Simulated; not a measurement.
**Mn3GaC: parallel and opposed starts**

Does Mn3GaC prefer parallel or opposed moments?

Method: PBE; plane-wave spin-polarised DFT, collinear, PAW, self-consistent single point; PAW set soft_1.

**1. The starting structure**

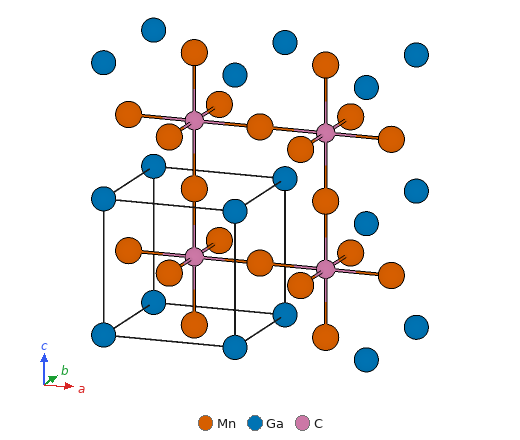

Start, viewed slightly off an axis; manganese orange, gallium blue, carbon pink. 2×1×2 cells are drawn. Some periodic images of atoms are drawn too.

**2. Order 1, typed as ferro +++**

The density is converged from the given moments; the state reached depends on that start.

All moments start parallel, the simplest order.

input.yaml

```yaml
crystal:
  lattice:
    - [3.896, 0.0, 0.0]
    - [0.0, 3.896, 0.0]
    - [0.0, 0.0, 3.896]
  atoms:
    - { symbol: Mn, position: [0.0, 0.5, 0.5], spin: 3.5 }
    - { symbol: Mn, position: [0.5, 0.0, 0.5], spin: 3.5 }
    - { symbol: Mn, position: [0.5, 0.5, 0.0], spin: 3.5 }
    - { symbol: Ga, position: [0.0, 0.0, 0.0] }
    - { symbol: C, position: [0.5, 0.5, 0.5] }
magnetization:
  spin_polarized: true
kpoints:
  mp_grid: { grid: [8, 8, 8] }
hamiltonian:
  xc: pbe
  pseudopotentials: { kind: paw, paw: { folder: soft_1 } }
scf:
  occupations: { method: fermi_dirac, width: 0.05 }
  lower_state_search: "off"
checkpoint:
  write: ground.run
  compress: false
  write_wavefunctions: false
  write_every: 100000
output:
  write_density: true
  write_potential: true
  elf: true
  volumetric_format: npy
```

The run is started by

```bash
$ dft run input.yaml --threads 4 --pin off --max-ram 8192MiB --backend cpu --events-out ev --progress --plain --runs-dir out
```

Numbers of over 12 decimals in the logs are rounded to 6 here.

The program printed:

```text
Engine: dft, aarch64-unknown-linux-gnu
Pseudopotentials: kind: paw
Pseudopotential: Mn, paw, valence charge 15, recommended cutoff 420 eV (normal), soft_1/Mn.paw
Pseudopotential: Ga, paw, valence charge 13, recommended cutoff 420 eV (normal), soft_1/Ga.paw
Pseudopotential: C, paw, valence charge 4, recommended cutoff 420 eV (normal), soft_1/C.paw
Functional definition: PBE
  parameter kappa = 0.804
  parameter beta = 0.066725
  exchange = pbe_x(kappa = kappa, mu = beta*pi^2/3)
  correlation = pbe_c(beta = beta)
Crystal: 5 atoms, lattice volume = 59.137 Å³
Basis set: ecut = 420 eV, 1189 PW (Γ)
Bands: 44, of which v1, the nominal top of the filled ones, is band 31 counted from 1 (30 counted from 0)
Symmetry: 48 space group operations
Space group: Pm-3m (ITA 221), of the structure as read, at distance tolerance 3.9e-5 Å
Magnetic group: BNS 221.92 (UNI 1594), of the structure as read, at distance tolerance 3.9e-5 Å
k-points: 35 of 512
Non-local potential: Mn, projectors of the file, l = 0: 3, l = 1: 2, l = 2: 3, l = 3: 1
Non-local potential: Ga, projectors of the file, l = 0: 2, l = 1: 2, l = 2: 3, l = 3: 1
Non-local potential: C, projectors of the file, l = 0: 2, l = 1: 2, l = 2: 1
PAW form: soft (Blöchl's): semilocal exchange-correlation on the pseudo side does not see the compensation charge
PAW one-centre angular grid: Mn, 590 points (default); XC on 64 Gauss nodes
PAW one-centre angular grid: Ga, 590 points (default); XC on 64 Gauss nodes
PAW one-centre angular grid: C, 110 points (default); XC on 64 Gauss nodes
Initial density: superposition of atomic densities (chi_scale 0.1, normalization cell, long waves kept (reshape's long-wave potential 0.01 eV rms))
Starting moments: Σ|m| = 10.5 μB on 3 of 5 sites
Initial wavefunctions: pseudopotential atomic-orbital guess
Functional: x = pbe(κ = 0.804, μ = 0.219515), c = pbe(β = 0.066725)
SCF iter   1: F=—  HF=-15731.384774 eV  |F-HF|=—  |Δ(HF+E_count)|=         —  Δρ=5.31e-2 (↑3.57e-2 ↓5.31e-2)  dr2=4.52e0  dr2_m=4.88e-1  M=8.503 μB ∫|m|=9.109 μB  β_m=0.30  ethr=3.10e-3  ⟨swp⟩=6.3  Hψ=10369  notcnv=0  defer=5
preconditioner: auto → Kerker (q_TF=auto, 2.750 Å⁻¹)  [metal: Δε(μ)=0.013 eV  Ē_g=10.698 eV  σ=0.050 eV  W_gap=0.07  n_scr=18 (ndim 8)  ℏωp=29.8 eV  f_vac=0.000  D(μ)=3.53/eV (n_scr^D=32)]
spin=Collinear: Kerker preconditioning applied to the charge; magnetization (m = ρ↑ − ρ↓) channel mixes plain (no charge-response kernel on spin).
SCF iter   2: F=—  HF=-15730.894359 eV  |F-HF|=—  |Δ(HF+E_count)|=   4.90e-1  Δρ=4.52e-2 (↑3.09e-2 ↓4.52e-2)  dr2=2.03e0  dr2_m=5.46e-1  M=8.320 μB ∫|m|=9.016 μB  β_m=0.30  ethr=3.10e-3  ⟨swp⟩=2.0  Hψ=4228  notcnv=0  defer=240
Mixer restart at iter 2: flushing history
spin-set hold released at iteration 2 (the charge has settled, or the pull on large starting moments outlasts its swing): the magnetisation degrees of freedom join the quasi-Newton model from the next iteration; the mixer history was flushed
SCF iter   3: F=—  HF=-15730.764329 eV  |F-HF|=—  |Δ(HF+E_count)|=   1.30e-1  Δρ=3.73e-2 (↑2.67e-2 ↓3.73e-2)  dr2=9.82e-1  dr2_m=4.46e-1  M=8.055 μB ∫|m|=8.807 μB  β_m=0.55  ethr=3.10e-3  ⟨swp⟩=2.0  Hψ=3422  notcnv=0  defer=240
SCF iter   4: F=—  HF=-15730.773533 eV  |F-HF|=—  |Δ(HF+E_count)|=   9.20e-3  Δρ=2.39e-2 (↑2.39e-2 ↓2.22e-2)  dr2=5.40e-2  dr2_m=2.82e-1  M=6.901 μB ∫|m|=7.845 μB  β_m=0.82  ethr=1.58e-3  ⟨swp⟩=2.1  Hψ=4197  notcnv=0  defer=252
SCF iter   5: F=—  HF=-15730.910819 eV  |F-HF|=—  |Δ(HF+E_count)|=   1.37e-1  Δρ=8.07e-3 (↑8.07e-3 ↓6.56e-3)  dr2=9.28e-3  dr2_m=2.62e-2  M=6.064 μB ∫|m|=6.985 μB  β_m=0.91  ethr=8.71e-5  ⟨swp⟩=2.5  Hψ=5218  notcnv=0  defer=252
SCF iter   6: F=—  HF=-15730.934857 eV  |F-HF|=—  |Δ(HF+E_count)|=   2.40e-2  Δρ=4.02e-3 (↑4.02e-3 ↓3.78e-3)  dr2=1.20e-2  dr2_m=2.71e-3  M=5.839 μB ∫|m|=6.675 μB  β_m=0.74  ethr=1.50e-5  ⟨swp⟩=3.0  Hψ=5609  notcnv=0  defer=254
SCF iter   7: F=—  HF=-15730.913135 eV  |F-HF|=—  |Δ(HF+E_count)|=   2.17e-2  Δρ=2.17e-3 (↑1.62e-3 ↓2.17e-3)  dr2=4.59e-4  dr2_m=1.87e-3  M=5.853 μB ∫|m|=6.677 μB  β_m=0.87  ethr=1.50e-5  ⟨swp⟩=2.3  Hψ=5229  notcnv=0  defer=247
SCF iter   8: F=—  HF=-15730.915140 eV  |F-HF|=—  |Δ(HF+E_count)|=   2.00e-3  Δρ=8.37e-4 (↑8.37e-4 ↓4.88e-4)  dr2=2.96e-4  dr2_m=1.96e-4  M=5.692 μB ∫|m|=6.479 μB  β_m=0.94  ethr=7.40e-7  ⟨swp⟩=2.4  Hψ=5132  notcnv=0  defer=247
SCF iter   9: F=—  HF=-15730.915313 eV  |F-HF|=—  |Δ(HF+E_count)|=   1.73e-4  Δρ=5.14e-4 (↑3.78e-4 ↓5.14e-4)  dr2=3.33e-4  dr2_m=5.67e-6  M=5.655 μB ∫|m|=6.431 μB  β_m=0.76  ethr=4.77e-7  ⟨swp⟩=2.2  Hψ=5155  notcnv=0  defer=247
SCF iter  10: F=—  HF=-15730.915283 eV  |F-HF|=—  |Δ(HF+E_count)|=   2.94e-5  Δρ=5.42e-4 (↑5.42e-4 ↓1.83e-4)  dr2=1.24e-4  dr2_m=6.02e-5  M=5.627 μB ∫|m|=6.399 μB  β_m=0.84  ethr=4.77e-7  ⟨swp⟩=2.5  Hψ=4841  notcnv=0  defer=247
SCF iter  11: F=—  HF=-15730.915292 eV  |F-HF|=—  |Δ(HF+E_count)|=   8.65e-6  Δρ=2.77e-4 (↑2.77e-4 ↓1.56e-4)  dr2=1.59e-5  dr2_m=2.38e-5  M=5.614 μB ∫|m|=6.384 μB  β_m=0.87  ethr=2.00e-7  ⟨swp⟩=1.5  Hψ=3175  notcnv=0  defer=247
SCF iter  12: F=—  HF=-15730.915324 eV  |F-HF|=—  |Δ(HF+E_count)|=   3.24e-5  Δρ=1.19e-4 (↑1.19e-4 ↓8.54e-5)  dr2=1.18e-6  dr2_m=5.51e-6  M=5.587 μB ∫|m|=6.354 μB  β_m=0.93  ethr=2.56e-8  ⟨swp⟩=2.4  Hψ=4566  notcnv=0  defer=247
SCF iter  13: F=—  HF=-15730.915333 eV  |F-HF|=—  |Δ(HF+E_count)|=   9.17e-6  Δρ=6.28e-5 (↑6.28e-5 ↓4.49e-5)  dr2=2.13e-7  dr2_m=1.53e-6  M=5.570 μB ∫|m|=6.334 μB  β_m=0.96  ethr=1.90e-9  ⟨swp⟩=2.5  Hψ=5225  notcnv=0  defer=247
SCF iter  14: F=—  HF=-15730.915337 eV  |F-HF|=—  |Δ(HF+E_count)|=   3.58e-6  Δρ=3.31e-5 (↑3.31e-5 ↓1.41e-5)  dr2=2.05e-7  dr2_m=2.85e-7  M=5.555 μB ∫|m|=6.317 μB  β_m=0.98  ethr=1.61e-10  ⟨swp⟩=9.0  Hψ=11726  notcnv=0
SCF iter  15: F=-15730.915338 eV  HF=-15730.915338 eV  |F-HF|=2.69e-8  |Δ(HF+E_count)|=   6.98e-7  Δρ=3.00e-6 (↑3.00e-6 ↓2.69e-6)  dr2=8.38e-9  dr2_m=1.03e-9  M=5.545 μB ∫|m|=6.306 μB  ethr=1.61e-10  ⟨swp⟩=2.0  Hψ=9767  notcnv=0
SCF 1 converged in 15 iterations: F = -15730.915338 eV  dr2 = 8.38e-9
  greatest PAW one-centre occupation: 1.001 electrons in one spin orbital (limit 2), on the Mn atom at site 1 (counted from 0), in its partial waves of l = 1
SCF converged after 15 iterations
Magnetization: 5.5451 μB (33.7725 up, 28.2275 down)
Absolute magnetization: 6.3014 μB (∫|ρ↑−ρ↓|, with the PAW one-centre terms)
Spin contamination: 0.1140 ħ² per cell (⟨S²⟩ above its minimum at these occupations)
Per-site moments (μB) at R_I (Å): [(1.706297, 0.80355), (1.706297, 0.80355), (1.706297, 0.80355), (-0.117993, 1.136391), (-0.156800, 0.80355)]
Free energy (F): -15730.915338 eV
Harris-Foulkes:  -15730.915338 eV  (|F-HF|=2.69e-8)
Internal energy: -15730.864628 eV  (E = F + TS)
E sigma→0 (E₀):  -15730.889983 eV
Entropy (-TS):   -0.050709 eV (-10.142 meV/atom)
Fermi energy:    15.407159 eV
--- Per-component energies (eV) ---
  E_band       = -629.658777
  E_kinetic    = 1156.976842
  E_local      = -7388.259498  (includes V_loc(G=0)·N_el)
  E_nonlocal   = 1304.580182
  E_hartree    = 3148.992107
  E_xc         = -439.216684
  E_vxc        = -534.740932  (∫ρ·V_xc dr)
  E_paw        = -6073.935362  (= ΣΔE_a)
  E_vpaw       = -1466.199614  (= ΣTr[D̂ρ^β])
  E_aug_tail   = 0.000147  (compensation charges beyond the density's cutoff)
  E_ewald      = -7440.002362
  E_smearing   = -0.050709  (= −TS)
  E_closure    = -0.000000  (closes the sum)
  Σ components = -15730.915338   (vs F -15730.915338, Δ=0.00e0)
--- Band table (eV; the first three rows and the last of 70) ---
  k-point 0 ↑: bands = [... 27 lower, 14.1319, 14.1319, 14.1319, 14.4332, 14.4332, 15.3787, 15.5810, 15.5810, ... 9 higher]
  k-point 1 ↑: bands = [... 27 lower, 14.0882, 14.1596, 14.1596, 14.3985, 14.4343, 15.3050, 15.5811, 15.6713, ... 9 higher]
  k-point 2 ↑: bands = [... 27 lower, 13.9760, 14.0753, 14.1998, 14.1998, 14.4323, 15.0959, 15.5816, 15.9362, ... 9 higher]
  k-point 34 ↓: bands = [... 27 lower, 14.9278, 15.1505, 15.1505, 15.1505, 16.7779, 16.7779, 17.2651, 17.2651, ... 9 higher]
```

It took 6.1 s on 4 threads of Arm Neoverse V1, shared host; peak memory 0.44 GiB.

Site moment by atom:

| atom | site moment (μB) |
| --- | --- |
| Mn1 | 1.71 |
| Mn2 | 1.71 |
| Mn3 | 1.71 |
| Ga4 | -0.12 |
| C5 | -0.16 |

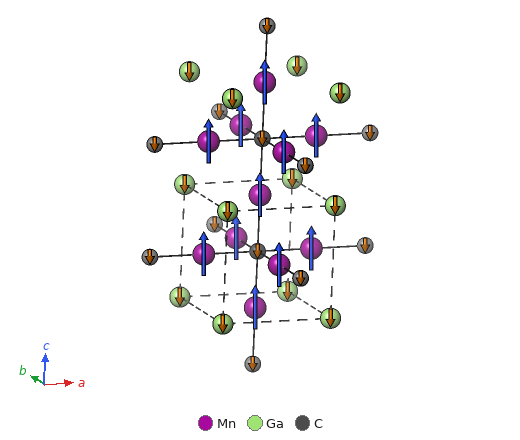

Site moment as arrows, the longest 1.71 μB. Up and down stand for the sign. Arrows give size and sign along the axis of quantisation, drawn up and down the page. Each arrow also spans its atom, so small moments look longer than they are. The two directions have two colours. 1×1×2 cells are drawn. Some periodic images of atoms are drawn too.

The run ends ferromagnetic, with moments up to 1.71 μB.

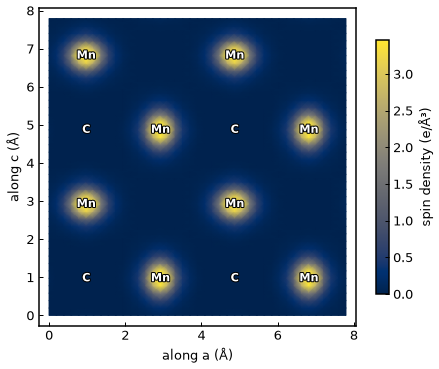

Spin density in the ac plane at fractional y = 0.500, with atoms of Mn and C within 0.2 Å of it. The map starts off the cell's origin, so that atoms lie inside it.

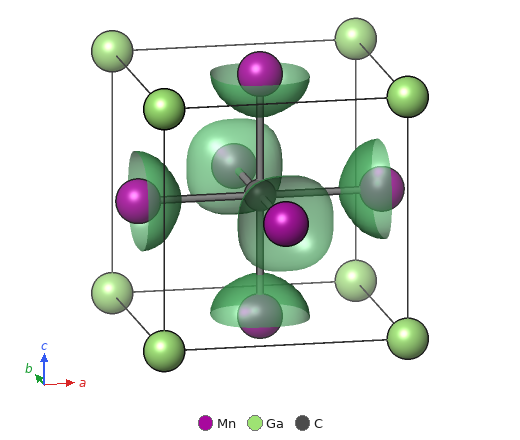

Surface of spin density = 0.26 e/Å³, which holds about 70 % of the integral of its size.

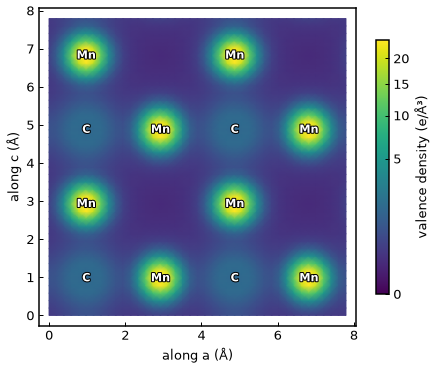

Valence density in the ac plane at fractional y = 0.500, with atoms of Mn and C within 0.2 Å of it. It is the smooth field of the valence electrons, not physical close to the nuclei. The map starts off the cell's origin, so that atoms lie inside it. The colour scale is stretched toward low values.

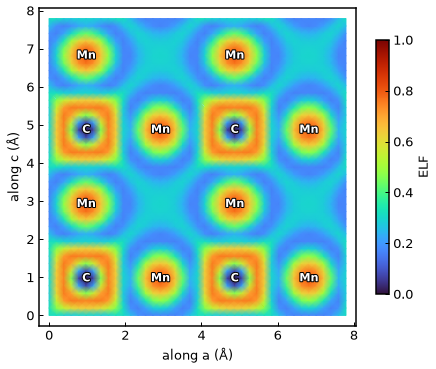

ELF in the ac plane at fractional y = 0.500, with atoms of Mn and C within 0.2 Å of it. It is the smooth field of the valence electrons, not physical close to the nuclei. The map starts off the cell's origin, so that atoms lie inside it.

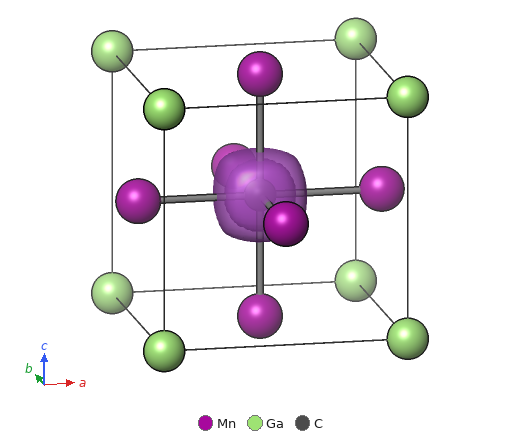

Surface of ELF = 0.72.

**3. Run 2 (antiferro q=(0,0,1/2) +−+−+−)**

Wavevectors q are in fractions of the reciprocal vectors of the first cell as typed.

Now an order with opposed moments, at the same cutoff and smearing.

This order needs a doubled cell of 10 atoms.

input.yaml, the sections that differ from step 2:

```yaml
crystal:
  lattice:
    - [3.896, 0.0, 0.0]
    - [0.0, 3.896, 0.0]
    - [0.0, 0.0, 7.792]
  atoms:
    - { symbol: Mn, position: [0.0, 0.5, 0.25], spin: 3.5 }
    - { symbol: Mn, position: [0.0, 0.5, 0.75], spin: -3.5 }
    - { symbol: Mn, position: [0.5, 0.0, 0.25], spin: 3.5 }
    - { symbol: Mn, position: [0.5, 0.0, 0.75], spin: -3.5 }
    - { symbol: Mn, position: [0.5, 0.5, 0.0], spin: 3.5 }
    - { symbol: Mn, position: [0.5, 0.5, 0.5], spin: -3.5 }
    - { symbol: Ga, position: [0.0, 0.0, 0.0] }
    - { symbol: Ga, position: [0.0, 0.0, 0.5] }
    - { symbol: C, position: [0.5, 0.5, 0.25] }
    - { symbol: C, position: [0.5, 0.5, 0.75] }
kpoints:
  mp_grid: { grid: [8, 8, 4] }
# magnetization, hamiltonian, scf, checkpoint: as in step 2
# output: removed
```

The program printed:

```text
[...]
Crystal: 10 atoms, lattice volume = 118.273 Å³
Basis set: ecut = 420 eV, 2355 PW (Γ)
Bands: 87, of which v1, the nominal top of the filled ones, is band 62 counted from 1 (61 counted from 0)
Symmetry: 8 space group operations
[...]
k-points: 45 of 256 (time reversal used)
[...]
Starting moments: Σ|m| = 21 μB on 6 of 10 sites
Starting magnetic order: antiferromagnet; a translation exchanges its spin sublattices: spin-degenerate at every k-point
[...]
SCF iter   1: F=—  HF=-31462.931560 eV  |F-HF|=—  |Δ(HF+E_count)|=         —  Δρ=4.69e-2 (↑4.69e-2 ↓4.69e-2)  dr2=9.18e0  dr2_m=1.17e0  M=0.000 μB ∫|m|=18.024 μB  β_m=0.30  ethr=3.10e-3  ⟨swp⟩=4.1  Hψ=11947  notcnv=0  defer=218
[...]
SCF iter  18: F=-31461.789501 eV  HF=-31461.789501 eV  |F-HF|=8.19e-8  |Δ(HF+E_count)|=   2.24e-8  Δρ=4.51e-6 (↑4.51e-6 ↓4.51e-6)  dr2=8.61e-8  dr2_m=3.15e-9  M=0.000 μB ∫|m|=12.626 μB  ethr=8.06e-11  ⟨swp⟩=1.1  Hψ=7591  notcnv=0
SCF 1 converged in 18 iterations: F = -31461.789501 eV  dr2 = 8.61e-8
[...]
SCF converged after 18 iterations
Magnetization: 0.0000 μB (62.0000 up, 62.0000 down)
Absolute magnetization: 12.6307 μB (∫|ρ↑−ρ↓|, with the PAW one-centre terms)
[...]
Per-site moments (μB) at R_I (Å): [(1.653218, 0.80355), (-1.653218, 0.80355), (1.653218, 0.80355), (-1.653218, 0.80355), (1.857685, 0.80355), (-1.857685, 0.803550), (-0.031729, 1.136391), (0.031729, 1.136391), (-0.085490, 0.80355), (0.085490, 0.803550)]
Free energy (F): -31461.789501 eV
[...]
Internal energy: -31461.702094 eV  (E = F + TS)
E sigma→0 (E₀):  -31461.745797 eV
Entropy (-TS):   -0.087407 eV (-8.741 meV/atom)
Fermi energy:    15.356322 eV
[...]
```

Elapsed: 25 s, on 4 threads; peak memory 0.83 GiB.

Site moment by atom:

| atom | site moment (μB) |
| --- | --- |
| Mn1 | 1.65 |
| Mn2 | -1.65 |
| Mn3 | 1.65 |
| Mn4 | -1.65 |
| Mn5 | 1.86 |
| Mn6 | -1.86 |
| Ga7 | -0.03 |
| Ga8 | 0.03 |
| C9 | -0.09 |
| C10 | 0.09 |

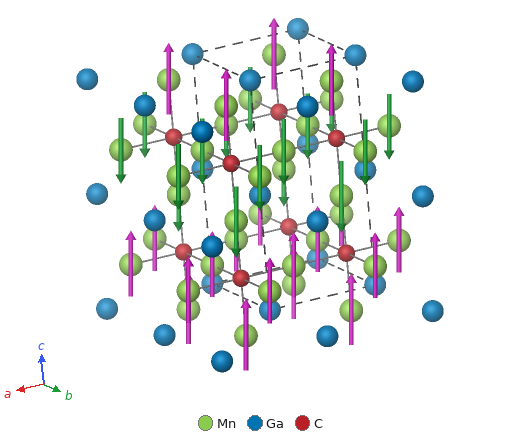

Site moment as arrows, the longest 1.86 μB. Up and down stand for the sign. Arrows give size and sign along the axis of quantisation, drawn up and down the page. The two directions have two colours. 2×2×1 cells are drawn. Some periodic images of atoms are drawn too.

The run ends antiferromagnetic, with moments up to 1.86 μB, 4.12 meV an atom above the first run in free energy.

**4. Run 3 (antiferro q=(0,1/2,1/2) +−+−+−)**

The density is converged from the given moments; the state reached depends on that start.

The cell is doubled to 10 atoms to hold this order.

This run holds the same structure in another cell (b 3.896 → 7.792 Å, c 7.792 → 5.510 Å, α 90.0 → 45.0°).

input.yaml, the sections that differ from step 3:

```yaml
crystal:
  lattice:
    - [3.896, 0.0, 0.0]
    - [0.0, 7.792, 0.0]
    - [0.0, 3.896, 3.896]
  atoms:
    - { symbol: Mn, position: [0.0, 0.0, 0.5], spin: 3.5 }
    - { symbol: Mn, position: [0.0, 0.5, 0.5], spin: -3.5 }
    - { symbol: Mn, position: [0.5, 0.75, 0.5], spin: 3.5 }
    - { symbol: Mn, position: [0.5, 0.25, 0.5], spin: -3.5 }
    - { symbol: Mn, position: [0.5, 0.25, 0.0], spin: 3.5 }
    - { symbol: Mn, position: [0.5, 0.75, 0.0], spin: -3.5 }
    - { symbol: Ga, position: [0.0, 0.0, 0.0] }
    - { symbol: Ga, position: [0.0, 0.5, 0.0] }
    - { symbol: C, position: [0.5, 0.0, 0.5] }
    - { symbol: C, position: [0.5, 0.5, 0.5] }
kpoints:
  mp_grid: { grid: [8, 4, 8] }
# magnetization, hamiltonian, scf, checkpoint: as in step 3
```

The program printed:

```text
[...]
Crystal: 10 atoms, lattice volume = 118.273 Å³
Basis set: ecut = 420 eV, 2321 PW (Γ)
Bands: 87, of which v1, the nominal top of the filled ones, is band 62 counted from 1 (61 counted from 0)
Symmetry: 4 space group operations
[...]
k-points: 65 of 256 (time reversal used)
[...]
Starting moments: Σ|m| = 21 μB on 6 of 10 sites
[...]
Per-site moments (μB) at R_I (Å): [(2.128105, 0.80355), (-2.128105, 0.80355), (1.635078, 0.803550), (-1.635078, 0.803550), (1.635078, 0.80355), (-1.635078, 0.80355), (0.00345915, 1.136391), (-0.00345915, 1.136391), (-0.035931, 0.80355), (0.035931, 0.803550)]
Free energy (F): -31461.819342 eV
[...]
Internal energy: -31461.740854 eV  (E = F + TS)
E sigma→0 (E₀):  -31461.780098 eV
Entropy (-TS):   -0.078489 eV (-7.849 meV/atom)
Fermi energy:    15.381519 eV
[...]
[key lines of the parts left out:]
SCF converged after 18 iterations
Magnetization: 0.0000 μB (62.0000 up, 62.0000 down)
```

Wall time 42 s (4 threads); peak memory 1 GiB; 2.7 min of CPU time.

Site moment by atom:

| atom | site moment (μB) |
| --- | --- |
| Mn1 | 2.13 |
| Mn2 | -2.13 |
| Mn3 | 1.64 |
| Mn4 | -1.64 |
| Mn5 | 1.64 |
| Mn6 | -1.64 |
| Ga7 | 0.00 |
| Ga8 | 0.00 |
| C9 | -0.04 |
| C10 | 0.04 |

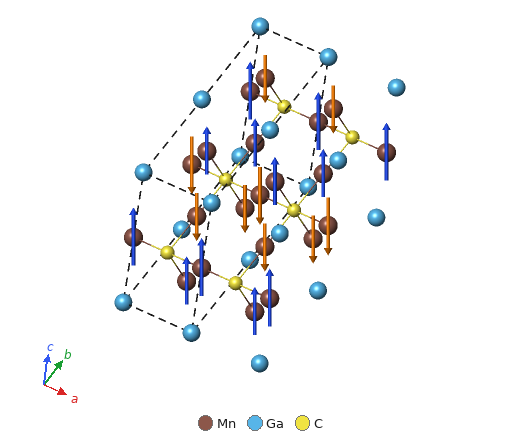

Site moment as arrows, the longest 2.13 μB. Up and down stand for the sign. Arrows give size and sign along the axis of quantisation, drawn up and down the page. The two directions have two colours. 2×1×1 cells are drawn. Some periodic images of atoms are drawn too.

The run ends antiferromagnetic, with moments up to 2.13 μB, 1.13 meV an atom above the first run in free energy.

(Continued in part 2 of 2.)

[Logs and program files are shortened in this print: banners, set-up blocks, solver, clock and traceback lines can be left out without a mark of their own.]

[Logs are printed without paths, hosts, clocks, repeated set-up lines and the standing remarks that a program may print on its own settings, such as how far it seeks lower states.]

[Hosts, paths, dates, database ids (printed as entryN), source tags and the programs' standing remarks are cut or masked in the printed files.]

[Where a cell is said to come from a database of computed structures, the database is the Materials Project.]
